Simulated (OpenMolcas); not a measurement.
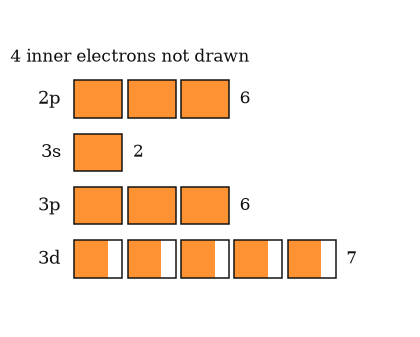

The outer shells of the leading configuration of the lowest level: a box for each of the 2l + 1 orbitals, shaded by the share of the shell that is filled, with the electron count at the right.

## Co²⁺: multiconfigurational calculation

System: Co²⁺, among 6 point charges of −1 e at 2.12 Å, trigonal antiprism (D3d), axial distortion 1.14, whose field is part of the energies.
Method: state-averaged CASSCF, active space 7 electrons in the shell 3d, basis ANO-RCC-VDZP, DKH2 scalar Hamiltonian, spin-orbit coupling by RASSI with atomic mean-field integrals (OpenMolcas).

## Input file
```
&GATEWAY
Coord
1

Co 0.0 0.0 0.0
Basis=ANO-RCC-VDZP
Group=XYZ
NoMove
AngMom=0.0 0.0 0.0
AMFI
XField
3 Angstrom 0
0.000000 1.878728 0.982234 -1.000000
1.627026 -0.939364 0.982234 -1.000000
1.627026 0.939364 -0.982234 -1.000000
&SEWARD
&RASSCF
FileOrb=start.orb
Symmetry=1
Spin=4
nActEl=7 0 0
Inactive=3 6
Ras2=5 0
CIRoot=10 10 1
SDav=10
CIMx=300
Iter=120 100
PrWF=0.3
OrbListing=Nothing
MaxOrb=0
>>> COPY $Project.JobIph JOB001
&RASSCF
FileOrb=start.orb
Symmetry=1
Spin=2
nActEl=7 0 0
Inactive=3 6
Ras2=5 0
CIRoot=40 40 1
SDav=40
CIMx=300
Iter=120 100
PrWF=0.3
OrbListing=Nothing
MaxOrb=0
>>> COPY $Project.JobIph JOB002
&RASSI
NrOfJobIphs=2 10 40
1 2 3 4 5 6 7 8 9 10
1 2 3 4 5 6 7 8 9 10 11 12 13 14 15 16 17 18 19 20 21 22 23 24 25 26 27
28 29 30 31 32 33 34 35 36 37 38 39 40
IphNames
JOB001
JOB002
EJob
SpinOrbit
DIPRint=1.0
SOCoupling=1000.0
Subsets=2
Property=9
'ANGMOM' 1 'ANGMOM' 2 'ANGMOM' 3 'MLTPL  1' 1 'MLTPL  1' 2 'MLTPL  1' 3
'AMFI' 1 'AMFI' 2 'AMFI' 3
SOProperty=3
'ANGMOM' 1 'ANGMOM' 2 'ANGMOM' 3
```

The file start.orb holds starting orbitals from an earlier step. A driver script formed the levels outside the program, from RASSI's spin-orbit matrix and the active-space energies, averaged over the components of each term or state.

Hardware: 1 thread of AMD EPYC (Zen 3), 64 GiB of memory available, shared host.

Command:
```bash
OMP_NUM_THREADS=1 MOLCAS_MEM=1689 MOLCAS_PROJECT=a pymolcas a.inp > a.log  # once for each step of the input, in one work folder
```

## The program's output (extracts)
```
--- SEWARD ---
Basis set label: CO.ANO-RCC...5S4P2D1F.

      Electronic valence basis set:
      ------------------
      Associated Effective Charge  27.000000 au
      Associated Actual Charge     27.000000 au
      Nuclear Model: Point charge

      Shell  nPrim  nBasis  Cartesian Spherical Contaminant
         s      21       5        X
         p      15       4        X
         d      10       2                 X
         f       6       1                 X
                  Relativistic Douglas-Kroll-Hess integrals:
                    - DKH order of Hamiltonian: 2
                    - DKH order of Properties : 0
                  Atomic mean-field integrals
--- RASSCF ---
Wave function specifications:
      -----------------------------

      Number of closed shell electrons          18
      Number of electrons in active shells       7
      Max number of holes in RAS1 space          0
      Max nr of electrons in RAS3 space          0
      Number of inactive orbitals                9
      Number of active orbitals                  5
      Number of secondary orbitals              20
      Spin quantum number                      1.5
      State symmetry                             1
Orbital specifications:
      -----------------------

      Symmetry species                           1   2
                                                ag  au
      Frozen orbitals                            0   0
      Inactive orbitals                          3   6
      Active orbitals                            5   0
      RAS1 orbitals                              0   0
      RAS2 orbitals                              5   0
      RAS3 orbitals                              0   0
      Secondary orbitals                         7  13
      Deleted orbitals                           0   0
      Number of basis functions                 15  19
      Number of CSFs                            10
      Number of root(s) required                10
      Iter CI   SX   CI       RASSCF       Energy    max ROT     max BLB   max BLB  Level Ln srch  Step   QN
          iter iter root      energy       change     param      element    value   shift minimum  type update
 Nr of preliminary CI iterations:   1
      Total energies have been shifted. Add                -1000.00 au
        1   1    6    0  -393.92009635    0.00E+00   8.49E-02    4  11 1  2.28E-01*  0.10   0.00    SX    NO
        2   1    7    0  -393.94847041   -2.84E-02* -5.35E-02    6  12 2  2.20E-01*  0.37   0.00    SX    NO
        3   1    7    0  -393.96672161   -1.83E-02*  3.64E-02    5  11 2 -1.32E-01*  0.17   0.00    SX    NO
        4   1    7    0  -393.97200963   -5.29E-03* -2.79E-02    6  12 2  9.96E-02*  0.31   0.00    SX    NO
        5   1    6    0  -393.97591378   -3.90E-03* -1.09E-02    5  11 2 -7.22E-02*  0.21   0.59    LS   YES
        6   1    6    0  -393.97972294   -3.81E-03*  1.83E-03    5  11 2 -4.84E-03*  0.25   1.05    QN   YES
        7   1    5    0  -393.97974095   -1.80E-05*  1.30E-03    6   9 1 -9.84E-04*  0.25   1.24    QN   YES
        8   1    5    0  -393.97974319   -2.25E-06* -5.17E-04    6  12 2  3.42E-04*  0.25   1.31    QN   YES
        9   1    4    0  -393.97974345   -2.62E-07*  3.58E-05    6  12 2  1.14E-04*  0.25   1.10    QN   YES
       10   1    3    0  -393.97974346   -6.39E-09  -3.11E-06    6  12 2  1.39E-05   0.25   1.12    QN   YES
      Convergence after 10 iterations
       11   1    3    0  -393.97974346   -1.96E-10  -3.11E-06    6  13 1  1.87E-06   0.25   1.12    QN   YES
      Natural orbitals and occupation numbers for root  1
      sym 1:   1.994588   1.994588   1.005412   1.005412   1.000000
      Natural orbitals and occupation numbers for root  2
      sym 1:   1.897916   1.000000   1.897916   1.102084   1.102084
      Natural orbitals and occupation numbers for root  3
      sym 1:   1.102084   1.000000   1.897916   1.102084   1.897916
::    RASSCF root number  1 Total energy:  -1394.01175825
::    RASSCF root number  2 Total energy:  -1394.01118807
::    RASSCF root number  3 Total energy:  -1394.01118807
::    RASSCF root number  4 Total energy:  -1394.00476723
::    RASSCF root number  5 Total energy:  -1394.00476722
::    RASSCF root number  6 Total energy:  -1394.00003901
::    RASSCF root number  7 Total energy:  -1393.99412898
::    RASSCF root number  8 Total energy:  -1393.92512840
::    RASSCF root number  9 Total energy:  -1393.92512840
::    RASSCF root number 10 Total energy:  -1393.90934098
--- RASSCF ---
Wave function specifications:
      -----------------------------

      Number of closed shell electrons          18
      Number of electrons in active shells       7
      Max number of holes in RAS1 space          0
      Max nr of electrons in RAS3 space          0
      Number of inactive orbitals                9
      Number of active orbitals                  5
      Number of secondary orbitals              20
      Spin quantum number                      0.5
      State symmetry                             1
Orbital specifications:
      -----------------------

      Symmetry species                           1   2
                                                ag  au
      Frozen orbitals                            0   0
      Inactive orbitals                          3   6
      Active orbitals                            5   0
      RAS1 orbitals                              0   0
      RAS2 orbitals                              5   0
      RAS3 orbitals                              0   0
      Secondary orbitals                         7  13
      Deleted orbitals                           0   0
      Number of basis functions                 15  19
      Number of CSFs                            40
      Number of root(s) required                40
      Iter CI   SX   CI       RASSCF       Energy    max ROT     max BLB   max BLB  Level Ln srch  Step   QN
          iter iter root      energy       change     param      element    value   shift minimum  type update
 Nr of preliminary CI iterations:   1
      Total energies have been shifted. Add                -1000.00 au
        1   1    5    0  -393.85825946    0.00E+00   5.98E-03    5  12 1 -1.57E-02*  0.24   0.00    SX    NO
        2   1    6    0  -393.85849612   -2.37E-04* -3.13E-03    6  11 2 -1.57E-02*  0.23   0.00    SX    NO
        3   1    6    0  -393.85855169   -5.56E-05* -2.69E-03    4  12 2  8.78E-03*  0.24   0.00    SX    NO
        4   1    6    0  -393.85858135   -2.97E-05*  1.99E-03    6  11 2 -7.35E-03*  0.23   0.00    SX    NO
        5   1    6    0  -393.85859793   -1.66E-05*  8.59E-04    4  12 2  5.47E-03*  0.24   0.57    LS   YES
        6   1    4    0  -393.85862139   -2.35E-05* -4.66E-05    6  11 2 -6.69E-05   0.23   1.00    QN   YES
        7   1    4    0  -393.85862140   -1.43E-08*  3.88E-05    6   9 1 -2.39E-05   0.23   1.56    QN   YES
        8   1    3    0  -393.85862140   -2.99E-09  -6.07E-06    4  12 2  7.46E-06   0.23   1.09    QN   YES
      Convergence after  8 iterations
        9   1    3    0  -393.85862140   -1.23E-10  -6.07E-06    4  12 2  3.15E-06   0.23   1.09    QN   YES
      Natural orbitals and occupation numbers for root  1
      sym 1:   1.632651   0.869755   1.608209   1.210674   1.678712
      Natural orbitals and occupation numbers for root  2
      sym 1:   1.649943   1.668092   1.219824   0.864820   1.597321
      Natural orbitals and occupation numbers for root  3
      sym 1:   1.092308   1.648851   1.547064   1.140611   1.571166
::    RASSCF root number  1 Total energy:  -1393.92534230
::    RASSCF root number  2 Total energy:  -1393.92534230
::    RASSCF root number  3 Total energy:  -1393.92353699
::    RASSCF root number  4 Total energy:  -1393.92353699
::    RASSCF root number  5 Total energy:  -1393.92301334
::    RASSCF root number  6 Total energy:  -1393.92250985
::    RASSCF root number  7 Total energy:  -1393.92070833
::    RASSCF root number  8 Total energy:  -1393.92070833
::    RASSCF root number  9 Total energy:  -1393.91868069
::    RASSCF root number 10 Total energy:  -1393.90298939
::    RASSCF root number 11 Total energy:  -1393.90298938
::    RASSCF root number 12 Total energy:  -1393.89907278
::    RASSCF root number 13 Total energy:  -1393.89907278
::    RASSCF root number 14 Total energy:  -1393.89759401
::    RASSCF root number 15 Total energy:  -1393.89249484
::    RASSCF root number 16 Total energy:  -1393.89168159
::    RASSCF root number 17 Total energy:  -1393.89168159
::    RASSCF root number 18 Total energy:  -1393.89122225
::    RASSCF root number 19 Total energy:  -1393.88904531
::    RASSCF root number 20 Total energy:  -1393.88904531
::    RASSCF root number 21 Total energy:  -1393.88593238
::    RASSCF root number 22 Total energy:  -1393.88593238
::    RASSCF root number 23 Total energy:  -1393.88406448
::    RASSCF root number 24 Total energy:  -1393.88376830
::    RASSCF root number 25 Total energy:  -1393.88084371
::    RASSCF root number 26 Total energy:  -1393.88084371
::    RASSCF root number 27 Total energy:  -1393.87826063
::    RASSCF root number 28 Total energy:  -1393.87826063
::    RASSCF root number 29 Total energy:  -1393.81164210
::    RASSCF root number 30 Total energy:  -1393.81156670
--- RASSI ---
SPIN-FREE ENERGIES:
  (Shifted by EMIN (a.u.) =      -1394.0117582527)

 SF State       Relative EMIN(au)   Rel lowest level(eV)    D:o, cm**(-1)      L_eff

     1             0.0000000000        0.0000000000              0.0000         3.0
     2             0.0005701844        0.0155155091            125.1410         3.0
     3             0.0005701860        0.0155155503            125.1414         3.0
     4             0.0069910268        0.1902355318           1534.3530         3.0
     5             0.0069910299        0.1902356140           1534.3537         3.0
     6             0.0117192459        0.3188969258           2572.0772         3.0
     7             0.0176292753        0.4797170188           3869.1787         3.0
    11             0.0864159512        2.3514978249          18966.1090         4.0
    12             0.0864159526        2.3514978635          18966.1093         4.0
     8             0.0866298547        2.3573184364          19013.0554         1.0
     9             0.0866298547        2.3573184364          19013.0554         1.0
    13             0.0882212645        2.4006229031          19362.3295         4.1
    14             0.0882212651        2.4006229190          19362.3296         4.1
    15             0.0887449114        2.4148720616          19477.2567         4.0
    16             0.0892483994        2.4285726678          19587.7596         4.0
    17             0.0910499241        2.4775946535          19983.1485         4.0
    18             0.0910499247        2.4775946691          19983.1487         4.0
    19             0.0930775584        2.5327693923          20428.1628         4.0
    10             0.1024172773        2.7869160903          22477.9942         1.0
    20             0.1087688666        2.9597516406          23872.0069         4.8
    21             0.1087688677        2.9597516711          23872.0071         4.8
    22             0.1126854696        3.0663278383          24731.6019         3.8
    23             0.1126854707        3.0663278686          24731.6022         3.8
    24             0.1141642442        3.1065673452          25056.1554         2.4
    25             0.1192634177        3.2453229237          26175.2946         4.5
    26             0.1200766583        3.2674523274          26353.7803         3.6
    27             0.1200766583        3.2674523274          26353.7803         3.6
    28             0.1205360009        3.2799516783          26454.5944         4.6
    29             0.1227129438        3.3391893113          26932.3781         4.8
    30             0.1227129455        3.3391893582          26932.3785         4.8
    31             0.1258258737        3.4238964502          27615.5873         4.8
    32             0.1258258737        3.4238964502          27615.5873         4.8
    33             0.1276937766        3.4747246768          28025.5446         2.8
    34             0.1279899536        3.4827840639          28090.5479         4.8
    35             0.1309145403        3.5623661220          28732.4205         2.2
    36             0.1309145403        3.5623661220          28732.4205         2.2
    37             0.1334976249        3.6326554337          29299.3420         2.4
    38             0.1334976255        3.6326554506          29299.3421         2.4
    39             0.2001161562        5.4454380192          43920.4196         3.0
    40             0.2001915486        5.4474895514          43936.9663         3.0
Eigenvalues of complex Hamiltonian:
   -----------------------------------
  (Shifted by EMIN (a.u.) =      -1394.0117582527)

 SO State       Relative EMIN(au)   Rel lowest level(eV)    D:o, cm**(-1)     J-value

     1            -0.0031992713        0.0000000000              0.0000         4.0
     2            -0.0031992713        0.0000000000              0.0000         4.0
     3            -0.0022575251        0.0256262175            206.6894         3.8
     4            -0.0022575251        0.0256262175            206.6894         3.8
     5            -0.0011291856        0.0563298997            454.3313         3.3
     6            -0.0011291856        0.0563298997            454.3313         3.3
     7            -0.0000401211        0.0859648543            693.3533         3.3
     8            -0.0000401211        0.0859648543            693.3533         3.3
     9             0.0011073604        0.1171894179            945.1964         2.7
    10             0.0011073604        0.1171894179            945.1964         2.7
    11             0.0020942905        0.1440451548           1161.8025         2.4
    12             0.0020942905        0.1440451548           1161.8025         2.4
    13             0.0068036758        0.2721940575           2195.3931         3.0
    14             0.0068036758        0.2721940575           2195.3931         3.0
    15             0.0068795665        0.2742591485           2212.0492         3.0
    16             0.0068795665        0.2742591485           2212.0492         3.0
    17             0.0077753613        0.2986349666           2408.6534         2.6
    18             0.0077753613        0.2986349666           2408.6534         2.6
    19             0.0087627499        0.3255031782           2625.3602         2.2
    20             0.0087627499        0.3255031782           2625.3602         2.2
    21             0.0107964769        0.3808437094           3071.7117         1.8
    22             0.0107964769        0.3808437094           3071.7117         1.8
    23             0.0119432002        0.4120476406           3323.3883         1.8
    24             0.0119432002        0.4120476406           3323.3883         1.8
    25             0.0183225555        0.5856387421           4723.4950         2.1
    26             0.0183225555        0.5856387421           4723.4950         2.1
    27             0.0191278305        0.6075513904           4900.2324         1.9
    28             0.0191278305        0.6075513904           4900.2324         1.9
    29             0.0843067667        2.3811605969          19205.3554         2.4
    30             0.0843067667        2.3811605969          19205.3554         2.4
    31             0.0852294103        2.4062670093          19407.8523         1.2
    32             0.0852294103        2.4062670093          19407.8523         1.2
    33             0.0857598723        2.4207016164          19524.2752         1.8
    34             0.0857598723        2.4207016164          19524.2752         1.8
    35             0.0860032143        2.4273232902          19577.6826         3.4
    36             0.0860032143        2.4273232902          19577.6826         3.4
    37             0.0864718031        2.4400742389          19680.5260         2.2
    38             0.0864718031        2.4400742389          19680.5260         2.2
    39             0.0867946380        2.4488590254          19751.3801         3.3
    40             0.0867946380        2.4488590254          19751.3801         3.3
    41             0.0873393752        2.4636820780          19870.9360         1.5
Weights of the five most important spin-orbit-free states for each spin-orbit state.

 SO State  Total energy (au)           Spin-free states, spin, and weights
 -------------------------------------------------------------------------------------------------------
    1        -0.003199       1 1.5  0.4751    2 1.5  0.2525    3 1.5  0.2525    4 1.5  0.0085    5 1.5  0.0085
    2        -0.003199       1 1.5  0.4751    2 1.5  0.2525    3 1.5  0.2525    4 1.5  0.0085    5 1.5  0.0085
    3        -0.002258       1 1.5  0.5231    2 1.5  0.2042    3 1.5  0.2042    4 1.5  0.0298    5 1.5  0.0298
    4        -0.002258       1 1.5  0.5231    2 1.5  0.2042    3 1.5  0.2042    4 1.5  0.0298    5 1.5  0.0298
    5        -0.001129       2 1.5  0.4332    3 1.5  0.4332    4 1.5  0.0581    5 1.5  0.0581    6 1.5  0.0150
    6        -0.001129       2 1.5  0.4332    3 1.5  0.4332    4 1.5  0.0581    5 1.5  0.0581    6 1.5  0.0150
    7        -0.000040       3 1.5  0.3858    2 1.5  0.3858    4 1.5  0.0767    5 1.5  0.0767    1 1.5  0.0703
    8        -0.000040       3 1.5  0.3858    2 1.5  0.3858    4 1.5  0.0767    5 1.5  0.0767    1 1.5  0.0703
    9         0.001107       1 1.5  0.4182    3 1.5  0.2286    2 1.5  0.2286    6 1.5  0.0438    5 1.5  0.0380
   10         0.001107       1 1.5  0.4182    3 1.5  0.2286    2 1.5  0.2286    6 1.5  0.0438    5 1.5  0.0380
   11         0.002094       1 1.5  0.3740    3 1.5  0.2710    2 1.5  0.2710    4 1.5  0.0397    5 1.5  0.0397
   12         0.002094       1 1.5  0.3740    3 1.5  0.2710    2 1.5  0.2710    4 1.5  0.0397    5 1.5  0.0397
```

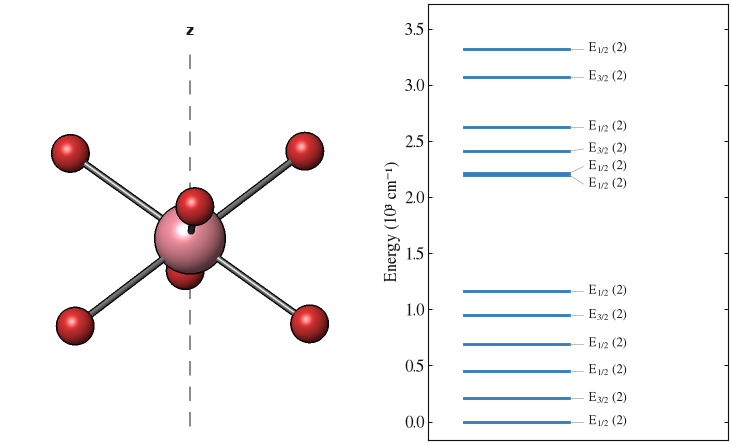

Co²⁺ (3d⁷) among 6 point charges of −1 e at 2.12 Å, arranged as: trigonal antiprism (D3d), axial distortion 1.14, with its levels. Labels give the representation in O, Td, D4 or D3 as the site allows (double group for half-integer spin) where it could be assigned and, in brackets, the degeneracy; spin-free states, where drawn, share the zero of the spin-orbit levels. The ground level is E₁/₂, a Kramers doublet, 100 % from states of spin multiplicity 4. Its principal g values are 2.16, 6.00 and 6.00, easy-plane. The next level lies at 207 cm⁻¹ (E₃/₂).

## Summary

- outcome: converged
- energy of the lowest spin-free term: −1394.01176 hartree
- energy of the lowest spin-orbit level: −1394.01496 hartree
- largest spread among components of a term: 0.0 cm⁻¹
- wall time: 15 s

## Remarks

Without dynamic correlation the splittings between terms come out too large, often by 20 to 50 %. Limits: point charges lack covalency, field too small at true ligand charges; small active space favours high spin, ground spin may be wrong.
